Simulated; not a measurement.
**BPH (quartet): PBE, BLYP, r2SCAN, B97M-V, PBE0, B3LYP over vertical spin and charge gaps, def2-QZVPP**

How well do these functionals follow the top wave-function level for BPH (quartet) over vertical spin and charge gaps?

Computed with an electronic-structure code, Gaussian basis. Level: def2-QZVPP, all electrons in the functionals.

To be run: PBE, BLYP, r2SCAN, B97M-V, PBE0, B3LYP, at charge 0, quartet; charge 0, doublet; charge 0, sextet; charge 1, triplet; charge 1, quintet.

### Step 1. The system

The geometry is a PBE0/def2-TZVP stationary point (not a proven minimum).

3 atoms, charge 0, spin multiplicity 4.

Atoms are counted from 1 here; the program's logs count them from 0.

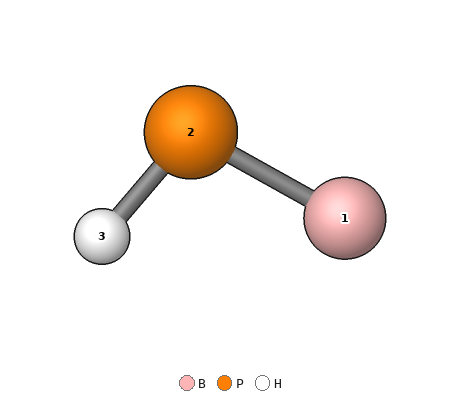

The structure; boron pink, phosphorus orange, hydrogen white; atoms are numbered from 1 in the order of the file.

No dispersion term is added; B97M-V holds VV10 nonlocal correlation. B3LYP takes the VWN-RPA correlation.

The geometry shown and the zero of energy belong to the point charge 0, quartet. The yardstick, UCCSD(T), and other wave-function levels (R restricted, U unrestricted, valence and pair active spaces) come from earlier runs.

### Step 2. PBE, charge 0, quartet

Input file in.yaml:

```yaml
crystal:
  periodic: [false, false, false]
  atoms:
    - {symbol: B, position_ang: [0.000000, 0.086612, 1.392821]}
    - {symbol: P, position_ang: [0.000000, -0.072913, -0.458159]}
    - {symbol: H, position_ang: [0.000000, 1.311623, -0.860062]}
basis:
  gaussian: {orbitals: "def2-QZVPP.json"}
magnetization: {spin_polarized: true, initial_magnetization: 3}
hamiltonian: {xc: {name: PBE}}
output: {orbitals: {seedname: orbitals}}
```

Run with:

```console
dft run in.yaml --threads 1 --pin off --events-out ev --progress --plain --max-ram 2393MiB
```

Standard output, shortened:

```text
Functional definition: PBE
  name "PBE"
  cite "Perdew, Burke & Ernzerhof, Phys. Rev. Lett. 77, 3865 (1996) doi:10.1103/PhysRevLett.77.3865"
  parent pbe
[...]
601 factors; their error is unknown
[...]
mean field -9970.87516961 eV, -366.4229039813 hartree, gradient 9.4e-6 eV, S^2 3.754314; 4 other end points of the search recorded, 0 dependent functions left out
reference -9970.87520973 eV, -366.4229054555 hartree; 12, 9 occupied and 145, 148 virtual orbitals, 601 factors
Total energy: -9970.87520973 eV, -366.4229054555 hartree
```

Wall time 7 s (1 thread of Arm Neoverse V1, shared host).

From the report: ⟨S²⟩ of the determinant 3.754 (pure quartet: 3.75).

### Step 3. PBE, charge 0, doublet

Changes to in.yaml since step 2:

```diff
@@ -8,3 +8,3 @@
   gaussian: {orbitals: "def2-QZVPP.json"}
-magnetization: {spin_polarized: true, initial_magnetization: 3}
+magnetization: {spin_polarized: true, initial_magnetization: 1}
 hamiltonian: {xc: {name: PBE}}
```

The command is unchanged.

Standard output, shortened:

```text
Functional definition: PBE
  name "PBE"
  cite "Perdew, Burke & Ernzerhof, Phys. Rev. Lett. 77, 3865 (1996) doi:10.1103/PhysRevLett.77.3865"
  parent pbe
[...]
601 factors; their error is unknown
[...]
mean field -9972.58466532 eV, -366.4857267899 hartree, gradient 7.4e-5 eV, S^2 0.763350; 3 other end points of the search recorded, 0 dependent functions left out
reference -9972.58470055 eV, -366.4857280845 hartree; 11, 10 occupied and 146, 147 virtual orbitals, 601 factors
Total energy: -9972.58470055 eV, -366.4857280845 hartree
```

It took 6.5 s on 1 thread of Arm Neoverse V1, shared host.

From the report: ⟨S²⟩ of the determinant 0.763 (pure doublet: 0.75).

From charge 0, quartet: -39.4 kcal/mol.

### Step 4. PBE, charge 0, sextet

Changes to in.yaml since step 3:

```diff
@@ -8,3 +8,3 @@
   gaussian: {orbitals: "def2-QZVPP.json"}
-magnetization: {spin_polarized: true, initial_magnetization: 1}
+magnetization: {spin_polarized: true, initial_magnetization: 5}
 hamiltonian: {xc: {name: PBE}}
```

Same command.

Standard output, shortened:

```text
Functional definition: PBE
  name "PBE"
  cite "Perdew, Burke & Ernzerhof, Phys. Rev. Lett. 77, 3865 (1996) doi:10.1103/PhysRevLett.77.3865"
  parent pbe
[...]
601 factors; their error is unknown
[...]
mean field -9966.61325615 eV, -366.2662815504 hartree, gradient 6.3e-5 eV, S^2 8.752830; 3 other end points of the search recorded, 0 dependent functions left out
reference -9966.61329741 eV, -366.2662830668 hartree; 13, 8 occupied and 144, 149 virtual orbitals, 601 factors
Total energy: -9966.61329741 eV, -366.2662830668 hartree
```

It took 6.5 s on 1 thread of Arm Neoverse V1, shared host.

From the report: ⟨S²⟩ of the determinant 8.753 (pure sextet: 8.75).

From charge 0, quartet: +98.3 kcal/mol.

### Step 5. PBE, charge 1, triplet

Changes to in.yaml since step 4:

```diff
@@ -8,3 +8,4 @@
   gaussian: {orbitals: "def2-QZVPP.json"}
-magnetization: {spin_polarized: true, initial_magnetization: 5}
+total_charge: 1
+magnetization: {spin_polarized: true, initial_magnetization: 2}
 hamiltonian: {xc: {name: PBE}}
```

Launched as before.

Standard output, shortened:

```text
Functional definition: PBE
  name "PBE"
  cite "Perdew, Burke & Ernzerhof, Phys. Rev. Lett. 77, 3865 (1996) doi:10.1103/PhysRevLett.77.3865"
  parent pbe
[...]
601 factors; their error is unknown
[...]
mean field -9963.35080572 eV, -366.1463887087 hartree, gradient 2.3e-5 eV, S^2 2.004871; 0 other end points of the search recorded, 0 dependent functions left out
reference -9963.35084636 eV, -366.1463902021 hartree; 11, 9 occupied and 146, 148 virtual orbitals, 601 factors
Total energy: -9963.35084636 eV, -366.1463902021 hartree
```

Wall time 3.6 s (1 thread of Arm Neoverse V1, shared host).

From the report: ⟨S²⟩ of the determinant 2.005 (pure triplet: 2.00).

From charge 0, quartet: +173.5 kcal/mol.

### Step 6. PBE, charge 1, quintet

Changes to in.yaml since step 5:

```diff
@@ -9,3 +9,3 @@
 total_charge: 1
-magnetization: {spin_polarized: true, initial_magnetization: 2}
+magnetization: {spin_polarized: true, initial_magnetization: 4}
 hamiltonian: {xc: {name: PBE}}
```

Same command.

Standard output, shortened:

```text
Functional definition: PBE
  name "PBE"
  cite "Perdew, Burke & Ernzerhof, Phys. Rev. Lett. 77, 3865 (1996) doi:10.1103/PhysRevLett.77.3865"
  parent pbe
[...]
601 factors; their error is unknown
[...]
mean field -9960.01348819 eV, -366.0237445513 hartree, gradient 3.4e-5 eV, S^2 6.002275; 5 other end points of the search recorded, 0 dependent functions left out
reference -9960.01353439 eV, -366.0237462493 hartree; 12, 8 occupied and 145, 149 virtual orbitals, 601 factors
Total energy: -9960.01353439 eV, -366.0237462493 hartree
```

Wall time 7 s (1 thread of Arm Neoverse V1, shared host).

From the report: ⟨S²⟩ of the determinant 6.002 (pure quintet: 6.00).

From charge 0, quartet: +250.5 kcal/mol.

### Step 7. BLYP, charge 0, quartet

Changes to in.yaml since step 6:

```diff
@@ -8,5 +8,3 @@
   gaussian: {orbitals: "def2-QZVPP.json"}
-total_charge: 1
-magnetization: {spin_polarized: true, initial_magnetization: 4}
-hamiltonian: {xc: {name: PBE}}
-output: {orbitals: {seedname: orbitals}}
+magnetization: {spin_polarized: true, initial_magnetization: 3}
+hamiltonian: {xc: {name: BLYP}}
```

The command is unchanged.

Standard output, shortened:

```text
Functional definition: BLYP
  name "BLYP"
  cite "Becke, Phys. Rev. A 38, 3098 (1988) doi:10.1103/PhysRevA.38.3098"
  cite "Lee, Yang & Parr, Phys. Rev. B 37, 785 (1988) doi:10.1103/PhysRevB.37.785"
[...]
601 factors; their error is unknown
[...]
mean field -9976.04569731 eV, -366.6129173696 hartree, gradient 4.1e-5 eV, S^2 3.754010; 4 other end points of the search recorded, 0 dependent functions left out
reference -9976.04597069 eV, -366.6129274161 hartree; 12, 9 occupied and 145, 148 virtual orbitals, 601 factors
Total energy: -9976.04597069 eV, -366.6129274161 hartree
```

Wall time 7.5 s (1 thread of Arm Neoverse V1, shared host).

From the report: ⟨S²⟩ of the determinant 3.754 (pure quartet: 3.75).

### Step 8. BLYP, charge 0, doublet

Changes to in.yaml since step 7:

```diff
@@ -8,3 +8,3 @@
   gaussian: {orbitals: "def2-QZVPP.json"}
-magnetization: {spin_polarized: true, initial_magnetization: 3}
+magnetization: {spin_polarized: true, initial_magnetization: 1}
 hamiltonian: {xc: {name: BLYP}}
```

Same command.

Standard output, shortened:

```text
Functional definition: BLYP
  name "BLYP"
  cite "Becke, Phys. Rev. A 38, 3098 (1988) doi:10.1103/PhysRevA.38.3098"
  cite "Lee, Yang & Parr, Phys. Rev. B 37, 785 (1988) doi:10.1103/PhysRevB.37.785"
[...]
601 factors; their error is unknown
[...]
mean field -9977.87183286 eV, -366.6800266132 hartree, gradient 3.4e-5 eV, S^2 0.758346; 4 other end points of the search recorded, 0 dependent functions left out
reference -9977.87209540 eV, -366.6800362613 hartree; 11, 10 occupied and 146, 147 virtual orbitals, 601 factors
Total energy: -9977.87209540 eV, -366.6800362613 hartree
```

Run time: 9 s. Hardware: 1 thread of Arm Neoverse V1, shared host.

From the report: ⟨S²⟩ of the determinant 0.758 (pure doublet: 0.75).

From charge 0, quartet: -42.1 kcal/mol.

### Step 9. BLYP, charge 0, sextet

Changes to in.yaml since step 8:

```diff
@@ -8,3 +8,3 @@
   gaussian: {orbitals: "def2-QZVPP.json"}
-magnetization: {spin_polarized: true, initial_magnetization: 1}
+magnetization: {spin_polarized: true, initial_magnetization: 5}
 hamiltonian: {xc: {name: BLYP}}
```

Same command.

Standard output, shortened:

```text
Functional definition: BLYP
  name "BLYP"
  cite "Becke, Phys. Rev. A 38, 3098 (1988) doi:10.1103/PhysRevA.38.3098"
  cite "Lee, Yang & Parr, Phys. Rev. B 37, 785 (1988) doi:10.1103/PhysRevB.37.785"
[...]
601 factors; their error is unknown
[...]
mean field -9971.44566299 eV, -366.4438692264 hartree, gradient 1.0e-5 eV, S^2 8.752150; 3 other end points of the search recorded, 0 dependent functions left out
reference -9971.44593158 eV, -366.4438790968 hartree; 13, 8 occupied and 144, 149 virtual orbitals, 601 factors
Total energy: -9971.44593158 eV, -366.4438790968 hartree
```

Run time: 7 s. Hardware: 1 thread of Arm Neoverse V1, shared host.

From the report: ⟨S²⟩ of the determinant 8.752 (pure sextet: 8.75).

From charge 0, quartet: +106.1 kcal/mol.

### Step 10. BLYP, charge 1, triplet

Changes to in.yaml since step 9:

```diff
@@ -8,3 +8,4 @@
   gaussian: {orbitals: "def2-QZVPP.json"}
-magnetization: {spin_polarized: true, initial_magnetization: 5}
+total_charge: 1
+magnetization: {spin_polarized: true, initial_magnetization: 2}
 hamiltonian: {xc: {name: BLYP}}
```

The command is unchanged.

Standard output, shortened:

```text
Functional definition: BLYP
  name "BLYP"
  cite "Becke, Phys. Rev. A 38, 3098 (1988) doi:10.1103/PhysRevA.38.3098"
  cite "Lee, Yang & Parr, Phys. Rev. B 37, 785 (1988) doi:10.1103/PhysRevB.37.785"
[...]
601 factors; their error is unknown
[...]
mean field -9968.76007763 eV, -366.3451757847 hartree, gradient 1.8e-5 eV, S^2 2.003788; 0 other end points of the search recorded, 0 dependent functions left out
reference -9968.76035639 eV, -366.3451860289 hartree; 11, 9 occupied and 146, 148 virtual orbitals, 601 factors
Total energy: -9968.76035639 eV, -366.3451860289 hartree
```

It took 4 s on 1 thread of Arm Neoverse V1, shared host.

From the report: ⟨S²⟩ of the determinant 2.004 (pure triplet: 2.00).

From charge 0, quartet: +168.0 kcal/mol.

### Step 11. BLYP, charge 1, quintet

Changes to in.yaml since step 10:

```diff
@@ -9,3 +9,3 @@
 total_charge: 1
-magnetization: {spin_polarized: true, initial_magnetization: 2}
+magnetization: {spin_polarized: true, initial_magnetization: 4}
 hamiltonian: {xc: {name: BLYP}}
```

Same command.

Standard output, shortened:

```text
Functional definition: BLYP
  name "BLYP"
  cite "Becke, Phys. Rev. A 38, 3098 (1988) doi:10.1103/PhysRevA.38.3098"
  cite "Lee, Yang & Parr, Phys. Rev. B 37, 785 (1988) doi:10.1103/PhysRevB.37.785"
[...]
601 factors; their error is unknown
[...]
mean field -9965.19654213 eV, -366.2142182705 hartree, gradient 8.4e-6 eV, S^2 6.001954; 4 other end points of the search recorded, 0 dependent functions left out
reference -9965.19682568 eV, -366.2142286908 hartree; 12, 8 occupied and 145, 149 virtual orbitals, 601 factors
Total energy: -9965.19682568 eV, -366.2142286908 hartree
```

It took 8 s on 1 thread of Arm Neoverse V1, shared host.

From the report: ⟨S²⟩ of the determinant 6.002 (pure quintet: 6.00).

From charge 0, quartet: +250.2 kcal/mol.

### Step 12. r2SCAN, charge 0, quartet

Changes to in.yaml since step 11:

```diff
@@ -8,4 +8,3 @@
   gaussian: {orbitals: "def2-QZVPP.json"}
-total_charge: 1
-magnetization: {spin_polarized: true, initial_magnetization: 4}
-hamiltonian: {xc: {name: BLYP}}
+magnetization: {spin_polarized: true, initial_magnetization: 3}
+hamiltonian: {xc: {name: r2SCAN}}
```

Same command.

Standard output, shortened:

```text
Functional definition: r2SCAN
  name "r2SCAN"
  cite "Furness, Kaplan, Ning, Perdew & Sun, J. Phys. Chem. Lett. 11, 8208 (2020) doi:10.1021/acs.jpclett.0c02405"
  cite "Furness, Kaplan, Ning, Perdew & Sun, J. Phys. Chem. Lett. 11, 9248 (2020) doi:10.1021/acs.jpclett.0c03077"
  parent r2scan
[...]
601 factors; their error is unknown
[...]
mean field -9975.29761187 eV, -366.5854257367 hartree, gradient 1.2e-5 eV, S^2 3.759870; 4 other end points of the search recorded, 0 dependent functions left out
reference -9975.29762830 eV, -366.5854263405 hartree; 12, 9 occupied and 145, 148 virtual orbitals, 601 factors
Total energy: -9975.29762830 eV, -366.5854263405 hartree
```

Run time: 15 s. Hardware: 1 thread of Arm Neoverse V1, shared host; peak memory 0.26 GiB.

From the report: ⟨S²⟩ of the determinant 3.760 (pure quartet: 3.75).

### Step 13. r2SCAN, charge 0, doublet

Changes to in.yaml since step 12:

```diff
@@ -8,3 +8,3 @@
   gaussian: {orbitals: "def2-QZVPP.json"}
-magnetization: {spin_polarized: true, initial_magnetization: 3}
+magnetization: {spin_polarized: true, initial_magnetization: 1}
 hamiltonian: {xc: {name: r2SCAN}}
```

Launched as before.

Standard output, shortened:

```text
Functional definition: r2SCAN
  name "r2SCAN"
  cite "Furness, Kaplan, Ning, Perdew & Sun, J. Phys. Chem. Lett. 11, 8208 (2020) doi:10.1021/acs.jpclett.0c02405"
  cite "Furness, Kaplan, Ning, Perdew & Sun, J. Phys. Chem. Lett. 11, 9248 (2020) doi:10.1021/acs.jpclett.0c03077"
  parent r2scan
[...]
601 factors; their error is unknown
[...]
mean field -9976.79541530 eV, -366.6404689974 hartree, gradient 3.8e-5 eV, S^2 0.792048; 5 other end points of the search recorded, 0 dependent functions left out
reference -9976.79543012 eV, -366.6404695421 hartree; 11, 10 occupied and 146, 147 virtual orbitals, 601 factors
Total energy: -9976.79543012 eV, -366.6404695421 hartree
```

It took 12 s on 1 thread of Arm Neoverse V1, shared host.

From the report: ⟨S²⟩ of the determinant 0.792 (pure doublet: 0.75).

From charge 0, quartet: -34.5 kcal/mol.

### Step 14. r2SCAN, charge 0, sextet

Changes to in.yaml since step 13:

```diff
@@ -8,3 +8,3 @@
   gaussian: {orbitals: "def2-QZVPP.json"}
-magnetization: {spin_polarized: true, initial_magnetization: 1}
+magnetization: {spin_polarized: true, initial_magnetization: 5}
 hamiltonian: {xc: {name: r2SCAN}}
```

The command is unchanged.

Standard output, shortened:

```text
Functional definition: r2SCAN
  name "r2SCAN"
  cite "Furness, Kaplan, Ning, Perdew & Sun, J. Phys. Chem. Lett. 11, 8208 (2020) doi:10.1021/acs.jpclett.0c02405"
  cite "Furness, Kaplan, Ning, Perdew & Sun, J. Phys. Chem. Lett. 11, 9248 (2020) doi:10.1021/acs.jpclett.0c03077"
  parent r2scan
[...]
601 factors; their error is unknown
[...]
mean field -9971.24277993 eV, -366.4364134114 hartree, gradient 5.8e-5 eV, S^2 8.755311; 0 other end points of the search recorded, 0 dependent functions left out
reference -9971.24279684 eV, -366.4364140328 hartree; 13, 8 occupied and 144, 149 virtual orbitals, 601 factors
Total energy: -9971.24279684 eV, -366.4364140328 hartree
```

Run time: 7.5 s. Hardware: 1 thread of Arm Neoverse V1, shared host.

From the report: ⟨S²⟩ of the determinant 8.755 (pure sextet: 8.75).

From charge 0, quartet: +93.5 kcal/mol.

### Step 15. r2SCAN, charge 1, triplet

Changes to in.yaml since step 14:

```diff
@@ -8,3 +8,4 @@
   gaussian: {orbitals: "def2-QZVPP.json"}
-magnetization: {spin_polarized: true, initial_magnetization: 5}
+total_charge: 1
+magnetization: {spin_polarized: true, initial_magnetization: 2}
 hamiltonian: {xc: {name: r2SCAN}}
```

The command is unchanged.

Standard output, shortened:

```text
Functional definition: r2SCAN
  name "r2SCAN"
  cite "Furness, Kaplan, Ning, Perdew & Sun, J. Phys. Chem. Lett. 11, 8208 (2020) doi:10.1021/acs.jpclett.0c02405"
  cite "Furness, Kaplan, Ning, Perdew & Sun, J. Phys. Chem. Lett. 11, 9248 (2020) doi:10.1021/acs.jpclett.0c03077"
  parent r2scan
[...]
601 factors; their error is unknown
[...]
mean field -9967.65081153 eV, -366.3044110074 hartree, gradient 2.0e-5 eV, S^2 2.008897; 0 other end points of the search recorded, 0 dependent functions left out
reference -9967.65082579 eV, -366.3044115315 hartree; 11, 9 occupied and 146, 148 virtual orbitals, 601 factors
Total energy: -9967.65082579 eV, -366.3044115315 hartree
```

Run time: 7.5 s. Hardware: 1 thread of Arm Neoverse V1, shared host.

From the report: ⟨S²⟩ of the determinant 2.009 (pure triplet: 2.00).

From charge 0, quartet: +176.3 kcal/mol.

### Step 16. r2SCAN, charge 1, quintet

Changes to in.yaml since step 15:

```diff
@@ -9,3 +9,3 @@
 total_charge: 1
-magnetization: {spin_polarized: true, initial_magnetization: 2}
+magnetization: {spin_polarized: true, initial_magnetization: 4}
 hamiltonian: {xc: {name: r2SCAN}}
```

Launched as before.

Standard output, shortened:

```text
Functional definition: r2SCAN
  name "r2SCAN"
  cite "Furness, Kaplan, Ning, Perdew & Sun, J. Phys. Chem. Lett. 11, 8208 (2020) doi:10.1021/acs.jpclett.0c02405"
  cite "Furness, Kaplan, Ning, Perdew & Sun, J. Phys. Chem. Lett. 11, 9248 (2020) doi:10.1021/acs.jpclett.0c03077"
  parent r2scan
[...]
601 factors; their error is unknown
[...]
mean field -9964.55720670 eV, -366.1907231267 hartree, gradient 2.6e-5 eV, S^2 6.004276; 4 other end points of the search recorded, 0 dependent functions left out
reference -9964.55722297 eV, -366.1907237247 hartree; 12, 8 occupied and 145, 149 virtual orbitals, 601 factors
Total energy: -9964.55722297 eV, -366.1907237247 hartree
```

Run time: 15 s. Hardware: 1 thread of Arm Neoverse V1, shared host; peak memory 0.26 GiB.

From the report: ⟨S²⟩ of the determinant 6.004 (pure quintet: 6.00).

From charge 0, quartet: +247.7 kcal/mol.

### Step 17. B97M-V, charge 0, quartet

Changes to in.yaml since step 16:

```diff
@@ -8,4 +8,3 @@
   gaussian: {orbitals: "def2-QZVPP.json"}
-total_charge: 1
-magnetization: {spin_polarized: true, initial_magnetization: 4}
-hamiltonian: {xc: {name: r2SCAN}}
+magnetization: {spin_polarized: true, initial_magnetization: 3}
+hamiltonian: {xc: {name: B97M-V}}
```

The command is unchanged.

Standard output, shortened:

```text
Functional definition: B97M-V
  name "B97M-V"
  cite "Mardirossian & Head-Gordon, J. Chem. Phys. 142, 074111 (2015) doi:10.1063/1.4907719"
  cite "Becke, J. Chem. Phys. 107, 8554 (1997) doi:10.1063/1.475007"
  cite "Vydrov & Van Voorhis, J. Chem. Phys. 133, 244103 (2010) doi:10.1063/1.3521275"
  # Of w^i u^j: cxij and so on, Table III.
[...]
  gx(w, u) = cx00 + cx01*u + cx02*u^2 + (cx10 + cx11*u)*w
[...]
  gos(w, u) = cos00 + cos01*u + cos03*u^3 + cos10*w + cos32*w^3*u^2
[...]
      + integral(e_c_pw_mod_opposite_spin*gos(b97_w_opposite, b97_u_opposite)) + vv10(b, c)
601 factors; their error is unknown
[...]
mean field -9974.24645582 eV, -366.5467964643 hartree, gradient 5.5e-5 eV, S^2 3.756644; 4 other end points of the search recorded, 0 dependent functions left out
reference -9974.24651241 eV, -366.5467985439 hartree; 12, 9 occupied and 145, 148 virtual orbitals, 601 factors
Total energy: -9974.24651241 eV, -366.5467985439 hartree
```

It took 24 s on 1 thread of Arm Neoverse V1, shared host; peak memory 0.3 GiB.

From the report: ⟨S²⟩ of the determinant 3.757 (pure quartet: 3.75).

### Step 18. B97M-V, charge 0, doublet

Changes to in.yaml since step 17:

```diff
@@ -8,3 +8,3 @@
   gaussian: {orbitals: "def2-QZVPP.json"}
-magnetization: {spin_polarized: true, initial_magnetization: 3}
+magnetization: {spin_polarized: true, initial_magnetization: 1}
 hamiltonian: {xc: {name: B97M-V}}
```

The command is unchanged.

Standard output, shortened:

```text
Functional definition: B97M-V
  name "B97M-V"
  cite "Mardirossian & Head-Gordon, J. Chem. Phys. 142, 074111 (2015) doi:10.1063/1.4907719"
  cite "Becke, J. Chem. Phys. 107, 8554 (1997) doi:10.1063/1.475007"
  cite "Vydrov & Van Voorhis, J. Chem. Phys. 133, 244103 (2010) doi:10.1063/1.3521275"
  # Of w^i u^j: cxij and so on, Table III.
[...]
  gx(w, u) = cx00 + cx01*u + cx02*u^2 + (cx10 + cx11*u)*w
[...]
  gos(w, u) = cos00 + cos01*u + cos03*u^3 + cos10*w + cos32*w^3*u^2
[...]
      + integral(e_c_pw_mod_opposite_spin*gos(b97_w_opposite, b97_u_opposite)) + vv10(b, c)
601 factors; their error is unknown
[...]
mean field -9975.88174405 eV, -366.6068921982 hartree, gradient 7.2e-5 eV, S^2 0.774003; 5 other end points of the search recorded, 0 dependent functions left out
reference -9975.88179593 eV, -366.6068941048 hartree; 11, 10 occupied and 146, 147 virtual orbitals, 601 factors
Total energy: -9975.88179593 eV, -366.6068941048 hartree
```

It took 39 s on 1 thread of Arm Neoverse V1, shared host; peak memory 0.34 GiB.

From the report: ⟨S²⟩ of the determinant 0.774 (pure doublet: 0.75).

From charge 0, quartet: -37.7 kcal/mol.

### Step 19. B97M-V, charge 0, sextet

Changes to in.yaml since step 18:

```diff
@@ -8,3 +8,3 @@
   gaussian: {orbitals: "def2-QZVPP.json"}
-magnetization: {spin_polarized: true, initial_magnetization: 1}
+magnetization: {spin_polarized: true, initial_magnetization: 5}
 hamiltonian: {xc: {name: B97M-V}}
```

Launched as before.

Standard output, shortened:

```text
Functional definition: B97M-V
  name "B97M-V"
  cite "Mardirossian & Head-Gordon, J. Chem. Phys. 142, 074111 (2015) doi:10.1063/1.4907719"
  cite "Becke, J. Chem. Phys. 107, 8554 (1997) doi:10.1063/1.475007"
  cite "Vydrov & Van Voorhis, J. Chem. Phys. 133, 244103 (2010) doi:10.1063/1.3521275"
  # Of w^i u^j: cxij and so on, Table III.
[...]
  gx(w, u) = cx00 + cx01*u + cx02*u^2 + (cx10 + cx11*u)*w
[...]
  gos(w, u) = cos00 + cos01*u + cos03*u^3 + cos10*w + cos32*w^3*u^2
[...]
      + integral(e_c_pw_mod_opposite_spin*gos(b97_w_opposite, b97_u_opposite)) + vv10(b, c)
601 factors; their error is unknown
[...]
mean field -9969.75156423 eV, -366.3816122452 hartree, gradient 5.8e-5 eV, S^2 8.753885; 3 other end points of the search recorded, 0 dependent functions left out
reference -9969.75162171 eV, -366.3816143575 hartree; 13, 8 occupied and 144, 149 virtual orbitals, 601 factors
Total energy: -9969.75162171 eV, -366.3816143575 hartree
```

Wall time 23 s (1 thread of Arm Neoverse V1, shared host); peak memory 0.3 GiB.

From the report: ⟨S²⟩ of the determinant 8.754 (pure sextet: 8.75).

From charge 0, quartet: +103.7 kcal/mol.

(Continued in part 2 of 2.)
